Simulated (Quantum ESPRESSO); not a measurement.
The system is SrCl2, space group Fm-3m.

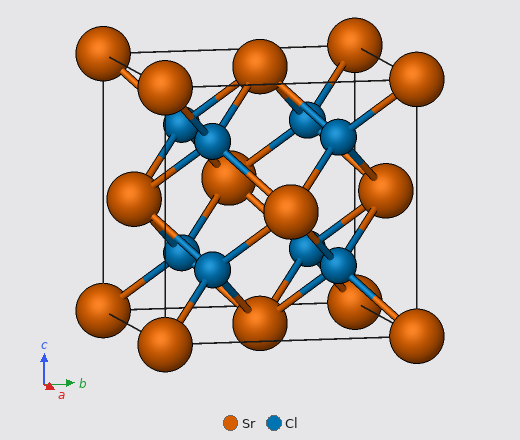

The structure (strontium orange, chlorine blue). Some periodic images of atoms are drawn too.

The structure is cubic, space group Fm-3m (No. 225). The conventional cell has a = 6.799 Å, b = 6.799 Å, c = 6.799 Å, α = 90.00°, β = 90.00°, γ = 90.00°. Nearest to Sr lie 8 Cl at 2.94 Å. Cl has 4 Sr at 2.94 Å nearest. Farther neighbours and most contacts between anions are not listed.

```xyz
3
Lattice="0.0000 3.3995 3.3995 3.3995 0.0000 3.3995 3.3995 3.3995 0.0000" Properties=species:S:1:pos:R:3 pbc="T T T"
Sr    0.0000    0.0000    0.0000
Cl    1.6997    1.6997    1.6997
Cl    5.0992    5.0992    5.0992
```

Computed with Quantum ESPRESSO 7.5: DFT LDA, scalar-relativistic, plane waves, GBRV ultrasoft pseudopotentials. Settings: cutoff 40 Ry, 8×8×8 k-mesh, fixed occupations, response threshold 1.00e-18, field response on, q point (0, 0, 0).

What does the calculation give for the Born charge (rows field, columns displacement), before the sum rule?

Neutrality makes the Born charges add up to zero. The most electronegative element, Cl, alone carries negative charge. Symmetry leaves 2 kinds of site among the 3 atoms, and equivalent atoms share their principal values. Mean Born charge (rows field, columns displacement), before the sum rule: Sr1 2.49, Cl2 -1.24 e.

Born charge (rows field, columns displacement), before the sum rule (e), principal values of the symmetric part by kind of site:

| atom | atoms with these values | low | middle | high | mean |
| --- | --- | --- | --- | --- | --- |
| Sr1 | 1 | 2.49 | 2.49 | 2.49 | 2.49 |
| Cl2 | 2 | -1.24 | -1.24 | -1.24 | -1.24 |

In full for Sr1:

```
2.49 0.00 0.00
0.00 2.49 0.00
0.00 0.00 2.49
```

Measured cost of this study's runs, whether or not they are used above (LDA, SrCl2, 3 atoms, cutoff 40 Ry), all on 8 MPI ranks of Intel Xeon at 2.50GHz (Skylake/Cascade Lake), shared host:

| program | run | k-mesh | wall time |
| --- | --- | --- | --- |
| Quantum ESPRESSO's pw.x | SCF | 4×4×4 | 11 s |
| Quantum ESPRESSO's pw.x | cell relaxation | 6×6×6 | 90 s |
| Quantum ESPRESSO's pw.x | SCF | 8×8×8 | 24 s |
| Quantum ESPRESSO's ph.x | phonons by linear response | 8×8×8 | 6.3 min |

Each time is that of one step. Some steps read the files of earlier runs, which need not all be listed here.

[Logs are printed without paths, hosts, clocks, repeated set-up lines and the standing remarks that a program may print on its own settings, such as how far it seeks lower states.]

[Hosts, paths, dates, database ids (printed as entryN), source tags and the programs' standing remarks are cut or masked in the printed files.]

[A step with changed settings may run another functional than the one named; its input shows which.]
